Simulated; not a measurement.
**RuH2 (triplet): wB97X-V, wB97M-V, B2PLYP, RPA-PBE over vertical spin and charge gaps and displaced geometries, def2-SVP**

Aim: run RuH2 (triplet) with these functionals over vertical spin and charge gaps and displaced geometries, and hold them against the top wave-function level at the same points.

The runs use an electronic-structure code, Gaussian basis; def2-SVP, all electrons in the functionals, frozen cores in the correlation of double hybrids and RPA.

To be run: wB97X-V, wB97M-V, B2PLYP, RPA-PBE, at charge 0, triplet; charge 0, singlet; charge 0, quintet; charge 1, doublet; charge 1, quartet; displaced geometry v1; displaced geometry v2 (not every functional at every point).

22 further runs of the same task are left out: 8 that didn't finish, 14 set aside as unsound or not needed.

## (1) The system

The geometry is a PBE0/def2-TZVP stationary point (not a proven minimum). No spin-orbit coupling is included. Elements past krypton take def2 core potentials.

3 atoms, charge 0, spin multiplicity 3.

Atoms are counted from 1 here; the program's logs count them from 0.

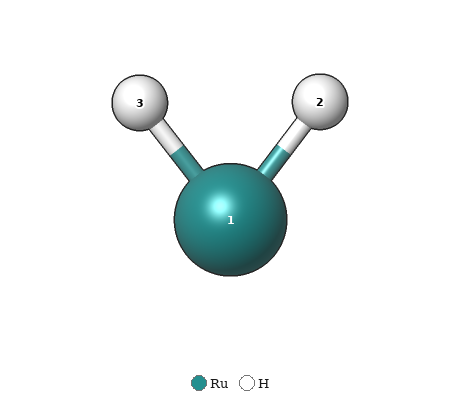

The geometry (ruthenium teal, hydrogen white); atoms are numbered from 1 in the order of the file.

No dispersion term is added; wB97X-V, wB97M-V hold VV10 nonlocal correlation.

The geometry shown and the zero of energy belong to the point charge 0, triplet. The yardstick, UCCSD(T), and other wave-function levels (R restricted, U unrestricted, valence and pair active spaces) come from earlier runs.

## (2) wB97X-V, charge 0, triplet

in.yaml reads:

```yaml
crystal:
  periodic: [false, false, false]
  atoms:
    - {symbol: Ru, position_ang: [0.000000, 0.000000, -0.024187]}
    - {symbol: H, position_ang: [0.000000, 0.949682, 1.212659]}
    - {symbol: H, position_ang: [0.000000, -0.949682, 1.212659]}
basis:
  gaussian: {orbitals: def2-SVP}
magnetization: {spin_polarized: true, initial_magnetization: 2}
hamiltonian: {xc: {name: wB97X-V}}
```

The run is started by

```console
$ dft run in.yaml --threads 1 --pin off --events-out ev --progress --plain --max-ram 2393MiB
```

What it wrote:

```text
Functional definition: wB97X-V
  name "wB97X-V"
  cite "Mardirossian & Head-Gordon, Phys. Chem. Chem. Phys. 16, 9904 (2014) doi:10.1039/C3CP54374A"
  cite "Becke, J. Chem. Phys. 107, 8554 (1997) doi:10.1063/1.475007"
  cite "Vydrov & Van Voorhis, J. Chem. Phys. 133, 244103 (2010) doi:10.1063/1.3521275"
  parameter omega = 0.3/bohr
  parameter cx = 0.167
  parameter cx1 = 0.603
  parameter cx2 = 1.194
  parameter css0 = 0.556
  parameter css1 = -0.257
  parameter cos0 = 1.219
  parameter cos1 = -1.850
  parameter b = 6.0
  parameter c = 0.01
  exchange = spin_sum(e_x_unif_sr(omega)*poly(b97_u_x, 1 - cx, cx1, cx2)) + cx*exact_x_sr(omega) + exact_x_lr(omega)
  correlation = spin_sum(e_c_pw_same_spin*poly(b97_u_same, css0, css1))
      + integral(e_c_pw_opposite_spin*poly(b97_u_opposite, cos0, cos1)) + vv10(b, c)
434 factors; integrals over basis functions are off by at most 1.2e-3 eV
120 factors; integrals over basis functions are off by at most 1.7e-5 eV
mean field evaluation 1: about -2607.8591 eV, gradient 2.2e1 eV
mean field evaluation 2: about -2607.3865 eV, gradient 2.6e1 eV
mean field evaluation 4: about -2610.2997 eV, gradient 9.8e-1 eV
mean field evaluation 8: about -2610.3619 eV, gradient 3.2e-1 eV
mean field evaluation 16: about -2610.3952 eV, gradient 3.2e-2 eV
mean field evaluation 32: about -2610.3953 eV, gradient 3.0e-5 eV
mean field -2610.39532343 eV, -95.9302587466 hartree, gradient 7.4e-6 eV, S^2 2.008539; 3 other end points of the search recorded, 0 dependent functions left out
reference -2610.39532274 eV, -95.9302587213 hartree; 10, 8 occupied and 31, 33 virtual orbitals, 434 factors
Total energy: -2610.39532274 eV, -95.9302587213 hartree
```

It took 23 s on 1 thread of AMD EPYC, shared host.

From the report: ⟨S²⟩ of the determinant 2.009 (pure triplet: 2.00).

## (3) wB97X-V, charge 1, quartet

Edit in.yaml of step 2 so:

```diff
@@ -8,3 +8,4 @@
   gaussian: {orbitals: def2-SVP}
-magnetization: {spin_polarized: true, initial_magnetization: 2}
+total_charge: 1
+magnetization: {spin_polarized: true, initial_magnetization: 3}
 hamiltonian: {xc: {name: wB97X-V}}
```

Same command.

What it wrote, cut to the lines that bear on the results:

```text
Functional definition: wB97X-V
  name "wB97X-V"
  cite "Mardirossian & Head-Gordon, Phys. Chem. Chem. Phys. 16, 9904 (2014) doi:10.1039/C3CP54374A"
  cite "Becke, J. Chem. Phys. 107, 8554 (1997) doi:10.1063/1.475007"
  cite "Vydrov & Van Voorhis, J. Chem. Phys. 133, 244103 (2010) doi:10.1063/1.3521275"
[...]
      + integral(e_c_pw_opposite_spin*poly(b97_u_opposite, cos0, cos1)) + vv10(b, c)
434 factors; integrals over basis functions are off by at most 1.2e-3 eV
120 factors; integrals over basis functions are off by at most 1.7e-5 eV
[...]
mean field -2602.10539106 eV, -95.6256093509 hartree, gradient 2.6e-6 eV, S^2 3.758928; 7 other end points of the search recorded, 0 dependent functions left out
reference -2602.10538997 eV, -95.6256093109 hartree; 10, 7 occupied and 31, 34 virtual orbitals, 434 factors
Total energy: -2602.10538997 eV, -95.6256093109 hartree
```

It took 48 s on 1 thread of AMD EPYC, shared host.

From the report: ⟨S²⟩ of the determinant 3.759 (pure quartet: 3.75).

From charge 0, triplet: +799.9 kJ/mol.

## (4) wB97M-V, charge 0, triplet

Edit in.yaml of step 3 so:

```diff
@@ -8,4 +8,4 @@
   gaussian: {orbitals: def2-SVP}
-total_charge: 1
-magnetization: {spin_polarized: true, initial_magnetization: 3}
-hamiltonian: {xc: {name: wB97X-V}}
+magnetization: {spin_polarized: true, initial_magnetization: 2}
+hamiltonian: {xc: {name: wB97M-V}}
+output: {forces: true, orbitals: {seedname: orbitals}}
```

Same command.

What it wrote, cut to the lines that bear on the results:

```text
Functional definition: wB97M-V
  name "wB97M-V"
  cite "Mardirossian & Head-Gordon, J. Chem. Phys. 144, 214110 (2016) doi:10.1063/1.4952647"
  cite "Becke, J. Chem. Phys. 107, 8554 (1997) doi:10.1063/1.475007"
  cite "Vydrov & Van Voorhis, J. Chem. Phys. 133, 244103 (2010) doi:10.1063/1.3521275"
  # Of w^i u^j: cxij and so on, Table III.
[...]
  gx(w, u) = 1 - cx + cx01*u + cx10*w
  gss(w, u) = css00 + css04*u^4 + css10*w + css20*w^2 + css43*w^4*u^3
  gos(w, u) = cos00 + cos10*w + (cos20 + cos21*u)*w^2 + (cos60 + cos61*u)*w^6
[...]
      + integral(e_c_pw_mod_opposite_spin*gos(b97_w_opposite, b97_u_opposite)) + vv10(b, c)
434 factors; integrals over basis functions are off by at most 1.2e-3 eV
120 factors; integrals over basis functions are off by at most 1.7e-5 eV
[...]
mean field -2608.95623233 eV, -95.8773731240 hartree, gradient 7.9e-6 eV, S^2 2.010766; 3 other end points of the search recorded, 0 dependent functions left out
[...]
reference -2608.95628313 eV, -95.8773749908 hartree; 10, 8 occupied and 31, 33 virtual orbitals, 434 factors
Total energy: -2608.95628313 eV, -95.8773749908 hartree
Atom 0 at     0.000000     0.000000    -0.024187 Å, force    -0.000000     0.000000    -0.184245 eV/Å
Atom 1 at     0.000000     0.949682     1.212659 Å, force     0.000000     0.097123     0.092123 eV/Å
Atom 2 at     0.000000    -0.949682     1.212659 Å, force    -0.000000    -0.097123     0.092123 eV/Å
Dipole moment:     0.000000     0.000000    -0.656188 e Å
```

It took 28 s on 1 thread of AMD EPYC, shared host.

From the report: ⟨S²⟩ of the determinant 2.011 (pure triplet: 2.00).

## (5) wB97M-V, charge 0, singlet

Edit in.yaml of step 4 so:

```diff
@@ -8,3 +8,3 @@
   gaussian: {orbitals: def2-SVP}
-magnetization: {spin_polarized: true, initial_magnetization: 2}
+magnetization: {spin_polarized: true, initial_magnetization: 0}
 hamiltonian: {xc: {name: wB97M-V}}
```

Launched as before.

What it wrote, cut to the lines that bear on the results:

```text
Functional definition: wB97M-V
  name "wB97M-V"
  cite "Mardirossian & Head-Gordon, J. Chem. Phys. 144, 214110 (2016) doi:10.1063/1.4952647"
  cite "Becke, J. Chem. Phys. 107, 8554 (1997) doi:10.1063/1.475007"
  cite "Vydrov & Van Voorhis, J. Chem. Phys. 133, 244103 (2010) doi:10.1063/1.3521275"
  # Of w^i u^j: cxij and so on, Table III.
[...]
  gx(w, u) = 1 - cx + cx01*u + cx10*w
  gss(w, u) = css00 + css04*u^4 + css10*w + css20*w^2 + css43*w^4*u^3
  gos(w, u) = cos00 + cos10*w + (cos20 + cos21*u)*w^2 + (cos60 + cos61*u)*w^6
[...]
      + integral(e_c_pw_mod_opposite_spin*gos(b97_w_opposite, b97_u_opposite)) + vv10(b, c)
434 factors; integrals over basis functions are off by at most 1.2e-3 eV
120 factors; integrals over basis functions are off by at most 1.7e-5 eV
[...]
mean field -2608.58473095 eV, -95.8637207003 hartree, gradient 5.9e-7 eV, S^2 0.978399; 9 other end points of the search recorded, 0 dependent functions left out
[...]
reference -2608.58478264 eV, -95.8637225998 hartree; 9, 9 occupied and 32, 32 virtual orbitals, 434 factors
Total energy: -2608.58478264 eV, -95.8637225998 hartree
Atom 0 at     0.000000     0.000000    -0.024187 Å, force    -0.000000    -0.000000     0.012648 eV/Å
Atom 1 at     0.000000     0.949682     1.212659 Å, force     0.000000     0.040068    -0.006324 eV/Å
Atom 2 at     0.000000    -0.949682     1.212659 Å, force    -0.000000    -0.040068    -0.006324 eV/Å
Dipole moment:     0.000000     0.000000    -0.644836 e Å
```

Wall time 1.9 min (1 thread of AMD EPYC, shared host).

From the report: ⟨S²⟩ of the determinant 0.978 (pure singlet: 0.00). The determinant is far from a pure spin state, so its energy mixes those of several spin states (harmless only where they are near-degenerate, as at dissociation).

From charge 0, triplet: +35.8 kJ/mol.

## (6) wB97M-V, charge 0, quintet

Edit in.yaml of step 5 so:

```diff
@@ -8,4 +8,4 @@
   gaussian: {orbitals: def2-SVP}
-magnetization: {spin_polarized: true, initial_magnetization: 0}
+magnetization: {spin_polarized: true, initial_magnetization: 4}
 hamiltonian: {xc: {name: wB97M-V}}
-output: {forces: true, orbitals: {seedname: orbitals}}
+output: {orbitals: {seedname: orbitals}}
```

Launched as before.

What it wrote, cut to the lines that bear on the results:

```text
Functional definition: wB97M-V
  name "wB97M-V"
  cite "Mardirossian & Head-Gordon, J. Chem. Phys. 144, 214110 (2016) doi:10.1063/1.4952647"
  cite "Becke, J. Chem. Phys. 107, 8554 (1997) doi:10.1063/1.475007"
  cite "Vydrov & Van Voorhis, J. Chem. Phys. 133, 244103 (2010) doi:10.1063/1.3521275"
  # Of w^i u^j: cxij and so on, Table III.
[...]
  gx(w, u) = 1 - cx + cx01*u + cx10*w
  gss(w, u) = css00 + css04*u^4 + css10*w + css20*w^2 + css43*w^4*u^3
  gos(w, u) = cos00 + cos10*w + (cos20 + cos21*u)*w^2 + (cos60 + cos61*u)*w^6
[...]
      + integral(e_c_pw_mod_opposite_spin*gos(b97_w_opposite, b97_u_opposite)) + vv10(b, c)
434 factors; integrals over basis functions are off by at most 1.2e-3 eV
120 factors; integrals over basis functions are off by at most 1.7e-5 eV
[...]
mean field -2607.14233823 eV, -95.8107137454 hartree, gradient 9.4e-6 eV, S^2 6.007205; 8 other end points of the search recorded, 0 dependent functions left out
reference -2607.14238023 eV, -95.8107152887 hartree; 11, 7 occupied and 30, 34 virtual orbitals, 434 factors
Total energy: -2607.14238023 eV, -95.8107152887 hartree
```

Run time: 1.7 min. Hardware: 1 thread of AMD EPYC, shared host.

From the report: ⟨S²⟩ of the determinant 6.007 (pure quintet: 6.00).

From charge 0, triplet: +175.0 kJ/mol.

## (7) wB97M-V, charge 1, doublet

Edit in.yaml of step 6 so:

```diff
@@ -8,4 +8,5 @@
   gaussian: {orbitals: def2-SVP}
-magnetization: {spin_polarized: true, initial_magnetization: 4}
+total_charge: 1
+magnetization: {spin_polarized: true, initial_magnetization: 1}
 hamiltonian: {xc: {name: wB97M-V}}
-output: {orbitals: {seedname: orbitals}}
+output: {forces: true, orbitals: {seedname: orbitals}}
```

Same command.

What it wrote, cut to the lines that bear on the results:

```text
Functional definition: wB97M-V
  name "wB97M-V"
  cite "Mardirossian & Head-Gordon, J. Chem. Phys. 144, 214110 (2016) doi:10.1063/1.4952647"
  cite "Becke, J. Chem. Phys. 107, 8554 (1997) doi:10.1063/1.475007"
  cite "Vydrov & Van Voorhis, J. Chem. Phys. 133, 244103 (2010) doi:10.1063/1.3521275"
  # Of w^i u^j: cxij and so on, Table III.
[...]
  gx(w, u) = 1 - cx + cx01*u + cx10*w
  gss(w, u) = css00 + css04*u^4 + css10*w + css20*w^2 + css43*w^4*u^3
  gos(w, u) = cos00 + cos10*w + (cos20 + cos21*u)*w^2 + (cos60 + cos61*u)*w^6
[...]
      + integral(e_c_pw_mod_opposite_spin*gos(b97_w_opposite, b97_u_opposite)) + vv10(b, c)
434 factors; integrals over basis functions are off by at most 1.2e-3 eV
120 factors; integrals over basis functions are off by at most 1.7e-5 eV
[...]
mean field -2600.32136037 eV, -95.5600474326 hartree, gradient 4.5e-9 eV, S^2 1.266188; 4 other end points of the search recorded, 0 dependent functions left out
[...]
reference -2600.32140485 eV, -95.5600490672 hartree; 9, 8 occupied and 32, 33 virtual orbitals, 434 factors
Total energy: -2600.32140485 eV, -95.5600490672 hartree
Atom 0 at     0.000000     0.000000    -0.024187 Å, force    -0.000000    -0.000000    -0.453482 eV/Å
Atom 1 at     0.000000     0.949682     1.212659 Å, force     0.000000    -0.733596     0.226741 eV/Å
Atom 2 at     0.000000    -0.949682     1.212659 Å, force     0.000000     0.733596     0.226741 eV/Å
Dipole moment:     0.000000     0.000000    -0.307395 e Å
```

Wall time 56 s (1 thread of AMD EPYC, shared host).

From the report: ⟨S²⟩ of the determinant 1.266 (pure doublet: 0.75). The determinant is far from a pure spin state, so its energy mixes those of several spin states (harmless only where they are near-degenerate, as at dissociation).

From charge 0, triplet: +833.1 kJ/mol.

## (8) wB97M-V, charge 1, quartet

Edit in.yaml of step 7 so:

```diff
@@ -9,4 +9,4 @@
 total_charge: 1
-magnetization: {spin_polarized: true, initial_magnetization: 1}
+magnetization: {spin_polarized: true, initial_magnetization: 3}
 hamiltonian: {xc: {name: wB97M-V}}
-output: {forces: true, orbitals: {seedname: orbitals}}
+output: {orbitals: {seedname: orbitals}}
```

Launched as before.

What it wrote, cut to the lines that bear on the results:

```text
Functional definition: wB97M-V
  name "wB97M-V"
  cite "Mardirossian & Head-Gordon, J. Chem. Phys. 144, 214110 (2016) doi:10.1063/1.4952647"
  cite "Becke, J. Chem. Phys. 107, 8554 (1997) doi:10.1063/1.475007"
  cite "Vydrov & Van Voorhis, J. Chem. Phys. 133, 244103 (2010) doi:10.1063/1.3521275"
  # Of w^i u^j: cxij and so on, Table III.
[...]
  gx(w, u) = 1 - cx + cx01*u + cx10*w
  gss(w, u) = css00 + css04*u^4 + css10*w + css20*w^2 + css43*w^4*u^3
  gos(w, u) = cos00 + cos10*w + (cos20 + cos21*u)*w^2 + (cos60 + cos61*u)*w^6
[...]
      + integral(e_c_pw_mod_opposite_spin*gos(b97_w_opposite, b97_u_opposite)) + vv10(b, c)
434 factors; integrals over basis functions are off by at most 1.2e-3 eV
120 factors; integrals over basis functions are off by at most 1.7e-5 eV
[...]
mean field -2600.67470199 eV, -95.5730324973 hartree, gradient 2.3e-6 eV, S^2 3.761629; 9 other end points of the search recorded, 0 dependent functions left out
reference -2600.67474630 eV, -95.5730341260 hartree; 10, 7 occupied and 31, 34 virtual orbitals, 434 factors
Total energy: -2600.67474630 eV, -95.5730341260 hartree
```

Wall time 1.9 min (1 thread of AMD EPYC, shared host).

From the report: ⟨S²⟩ of the determinant 3.762 (pure quartet: 3.75).

From charge 0, triplet: +799.0 kJ/mol.

## (9) wB97M-V, displaced geometry v1

in.yaml reads:

```yaml
crystal:
  periodic: [false, false, false]
  atoms:
    - {symbol: Ru, position_ang: [-0.000453, -0.000264, -0.023552]}
    - {symbol: H, position_ang: [-0.001286, 0.933275, 1.202141]}
    - {symbol: H, position_ang: [0.046678, -0.906779, 1.159527]}
basis:
  gaussian: {orbitals: def2-SVP}
magnetization: {spin_polarized: true, initial_magnetization: 2}
hamiltonian: {xc: {name: wB97M-V}}
output: {orbitals: {seedname: orbitals}}
```

Same command.

What it wrote, cut to the lines that bear on the results:

```text
Functional definition: wB97M-V
  name "wB97M-V"
  cite "Mardirossian & Head-Gordon, J. Chem. Phys. 144, 214110 (2016) doi:10.1063/1.4952647"
  cite "Becke, J. Chem. Phys. 107, 8554 (1997) doi:10.1063/1.475007"
  cite "Vydrov & Van Voorhis, J. Chem. Phys. 133, 244103 (2010) doi:10.1063/1.3521275"
  # Of w^i u^j: cxij and so on, Table III.
[...]
  gx(w, u) = 1 - cx + cx01*u + cx10*w
  gss(w, u) = css00 + css04*u^4 + css10*w + css20*w^2 + css43*w^4*u^3
  gos(w, u) = cos00 + cos10*w + (cos20 + cos21*u)*w^2 + (cos60 + cos61*u)*w^6
[...]
      + integral(e_c_pw_mod_opposite_spin*gos(b97_w_opposite, b97_u_opposite)) + vv10(b, c)
435 factors; integrals over basis functions are off by at most 1.2e-3 eV
120 factors; integrals over basis functions are off by at most 1.7e-5 eV
[...]
mean field -2608.89770301 eV, -95.8752222114 hartree, gradient 1.1e-5 eV, S^2 2.008763; 4 other end points of the search recorded, 0 dependent functions left out
reference -2608.89775344 eV, -95.8752240647 hartree; 10, 8 occupied and 31, 33 virtual orbitals, 435 factors
Total energy: -2608.89775344 eV, -95.8752240647 hartree
```

It took 28 s on 1 thread of AMD EPYC, shared host.

From the report: ⟨S²⟩ of the determinant 2.009 (pure triplet: 2.00).

From charge 0, triplet: +5.6 kJ/mol.

## (10) wB97M-V, displaced geometry v2

in.yaml reads:

```yaml
crystal:
  periodic: [false, false, false]
  atoms:
    - {symbol: Ru, position_ang: [0.002475, 0.000153, -0.024334]}
    - {symbol: H, position_ang: [-0.162399, 0.958209, 1.224106]}
    - {symbol: H, position_ang: [-0.085779, -0.973579, 1.215926]}
basis:
  gaussian: {orbitals: def2-SVP}
magnetization: {spin_polarized: true, initial_magnetization: 2}
hamiltonian: {xc: {name: wB97M-V}}
output: {orbitals: {seedname: orbitals}}
```

The command is unchanged.

What it wrote, cut to the lines that bear on the results:

```text
Functional definition: wB97M-V
  name "wB97M-V"
  cite "Mardirossian & Head-Gordon, J. Chem. Phys. 144, 214110 (2016) doi:10.1063/1.4952647"
  cite "Becke, J. Chem. Phys. 107, 8554 (1997) doi:10.1063/1.475007"
  cite "Vydrov & Van Voorhis, J. Chem. Phys. 133, 244103 (2010) doi:10.1063/1.3521275"
  # Of w^i u^j: cxij and so on, Table III.
[...]
  gx(w, u) = 1 - cx + cx01*u + cx10*w
  gss(w, u) = css00 + css04*u^4 + css10*w + css20*w^2 + css43*w^4*u^3
  gos(w, u) = cos00 + cos10*w + (cos20 + cos21*u)*w^2 + (cos60 + cos61*u)*w^6
[...]
      + integral(e_c_pw_mod_opposite_spin*gos(b97_w_opposite, b97_u_opposite)) + vv10(b, c)
434 factors; integrals over basis functions are off by at most 1.1e-3 eV
120 factors; integrals over basis functions are off by at most 1.7e-5 eV
[...]
mean field -2608.95451330 eV, -95.8773099509 hartree, gradient 8.3e-6 eV, S^2 2.011986; 4 other end points of the search recorded, 0 dependent functions left out
reference -2608.95456425 eV, -95.8773118234 hartree; 10, 8 occupied and 31, 33 virtual orbitals, 434 factors
Total energy: -2608.95456425 eV, -95.8773118234 hartree
```

Wall time 39 s (1 thread of AMD EPYC, shared host).

From the report: ⟨S²⟩ of the determinant 2.012 (pure triplet: 2.00).

From charge 0, triplet: +0.2 kJ/mol.

## (11) B2PLYP, charge 0, triplet

in.yaml reads:

```yaml
crystal:
  periodic: [false, false, false]
  atoms:
    - {symbol: Ru, position_ang: [0.000000, 0.000000, -0.024187]}
    - {symbol: H, position_ang: [0.000000, 0.949682, 1.212659]}
    - {symbol: H, position_ang: [0.000000, -0.949682, 1.212659]}
basis:
  gaussian: {orbitals: def2-SVP}
magnetization: {spin_polarized: true, initial_magnetization: 2}
hamiltonian: {xc: {name: B2PLYP}}
correlation: {electrons: outside_noble_gas}
```

The command is unchanged.

What it wrote, cut to the lines that bear on the results:

```text
Functional definition: B2PLYP
  name "B2PLYP"
  cite "Grimme, J. Chem. Phys. 124, 034108 (2006) doi:10.1063/1.2148954"
  cite "Becke, Phys. Rev. A 38, 3098 (1988) doi:10.1103/PhysRevA.38.3098"
  cite "Lee, Yang & Parr, Phys. Rev. B 37, 785 (1988) doi:10.1103/PhysRevB.37.785"
[...]
434 factors; integrals over basis functions are off by at most 1.2e-3 eV
[...]
mean field -2603.97252923 eV, -95.6942254131 hartree, gradient 4.6e-6 eV, S^2 2.029824; 6 other end points of the search recorded, 0 dependent functions left out
4 core orbitals not correlated: weight in the atoms' cores, before any rotation towards them, 1.000 or more for the frozen orbitals, at most 0.000 for the correlated occupied ones
reference -2603.97266199 eV, -95.6942302921 hartree; 6, 4 occupied and 31, 33 virtual orbitals, 434 factors
second order -7.13295541 eV of doubles, -0.00000000 eV of singles
Total energy: -2605.89855995 eV, -95.7650057368 hartree
```

It took 12 s on 1 thread of AMD EPYC, shared host.

From the report: ⟨S²⟩ of the determinant 2.030 (pure triplet: 2.00).

## (12) B2PLYP, charge 0, singlet

Edit in.yaml of step 11 so:

```diff
@@ -8,3 +8,3 @@
   gaussian: {orbitals: def2-SVP}
-magnetization: {spin_polarized: true, initial_magnetization: 2}
+magnetization: {spin_polarized: true, initial_magnetization: 0}
 hamiltonian: {xc: {name: B2PLYP}}
```

Launched as before.

What it wrote, cut to the lines that bear on the results:

```text
Functional definition: B2PLYP
  name "B2PLYP"
  cite "Grimme, J. Chem. Phys. 124, 034108 (2006) doi:10.1063/1.2148954"
  cite "Becke, Phys. Rev. A 38, 3098 (1988) doi:10.1103/PhysRevA.38.3098"
  cite "Lee, Yang & Parr, Phys. Rev. B 37, 785 (1988) doi:10.1103/PhysRevB.37.785"
[...]
434 factors; integrals over basis functions are off by at most 1.2e-3 eV
[...]
mean field -2603.54597567 eV, -95.6785498591 hartree, gradient 2.5e-6 eV, S^2 0.990856; 11 other end points of the search recorded, 0 dependent functions left out
4 core orbitals not correlated: weight in the atoms' cores, before any rotation towards them, 1.000 or more for the frozen orbitals, at most 0.000 for the correlated occupied ones
reference -2603.54610862 eV, -95.6785547449 hartree; 5, 5 occupied and 32, 32 virtual orbitals, 434 factors
second order -7.34456532 eV of doubles, -0.00000000 eV of singles
Total energy: -2605.52914126 eV, -95.7514298501 hartree
```

Wall time 23 s (1 thread of AMD EPYC, shared host).

From the report: ⟨S²⟩ of the determinant 0.991 (pure singlet: 0.00). The determinant is far from a pure spin state, so its energy mixes those of several spin states (harmless only where they are near-degenerate, as at dissociation).

From charge 0, triplet: +35.6 kJ/mol.

[end of part 1 of 2]
